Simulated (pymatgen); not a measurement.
# X-ray and neutron powder patterns of Li₃Bi

Li₃Bi, cubic, space group Fm3̄m (No. 225), a = 6.691 Å (computed by DFT). The two patterns below are simulations from the same structure, for Cu Kα radiation (1.5418 Å) and neutrons of 1.622 Å (without magnetic scattering). The axis d doesn’t depend on the wavelength, so lines of the same planes stand at the same place.

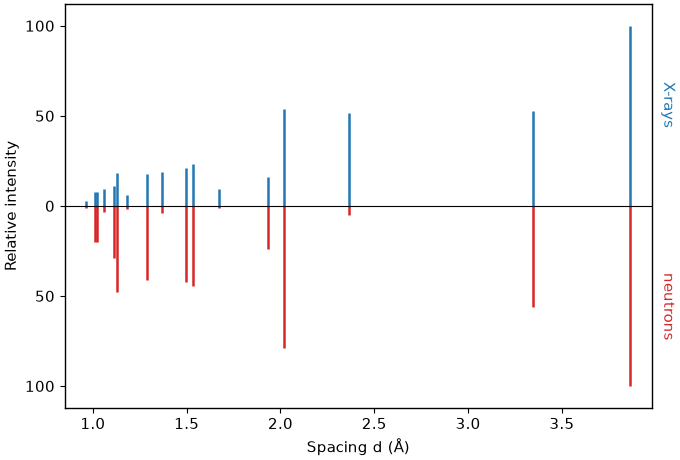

(111), at d = 3.863 Å, is the strongest line with both in the range shown. (531) goes from 18 % with X-rays to 48 % with neutrons. (220) goes from 52 % with X-rays to 5 % with neutrons. X-rays scatter from electrons, so Bi with 83 of them outweighs Li with 3, and the atoms' scattering falls off towards small d. Neutrons scatter from nuclei, without such a fall-off, and with scattering lengths that have nothing to do with the number of electrons: 8.5 fm for Bi and −1.9 fm for Li. The negative sign of Li means a phase opposite to that of the other nuclei. The X-ray pattern was computed with the atoms at rest, the neutron pattern with B factors of 1.0 to 1.9 Å². Both patterns are scaled to their strongest line in the range shown; lines under about 1 % are missing. The run says nothing on whether this crystal structure is the stable one.

Wall times of the underlying runs (pymatgen, Li3Bi), all on 1 thread of Arm Neoverse V2, shared host:

| run | wall time |
| --- | --- |
| X-ray powder pattern | 1.3 s |
| neutron powder pattern | 1.2 s |
